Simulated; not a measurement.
# Atoms in KNiF₃

KNiF₃, cubic, space group Pm3̄m (No. 221), a = 4.029 Å. The picture shows the structure after relaxing cell and atoms with PBE with D3(BJ) dispersion.

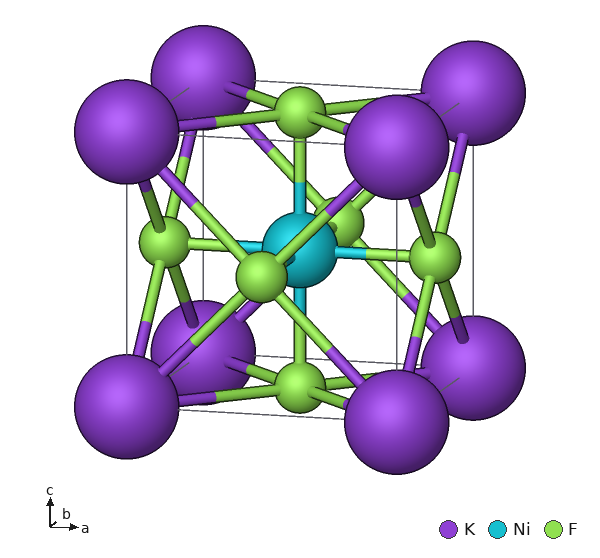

An atom on a face belongs half to this cell, one on an edge a quarter and one at a corner an eighth, since the neighbouring cells share it. That gives:

| element | place | drawn | share of each | atoms |
| --- | --- | --- | --- | --- |
| K | at a corner | 8 | 1/8 | 1 |
| Ni | inside | 1 | 1 | 1 |
| F | on a face | 6 | 1/2 | 3 |

So the cell holds 1 K, 1 Ni and 3 F, which is one formula unit of KNiF₃.

Its volume is 65.39 Å³ and the atoms in it weigh 154.79 u, so the density is 154.79 × 1.6605 / 65.39 = 3.93 g/cm³.

Measured cost: 22 s on 4 threads of Arm Neoverse V1, shared host (cell relaxation, PBE+D3(BJ), spin-polarised, KNiF3, 10 atoms, k-mesh 6×6×6, cutoff 420 eV).
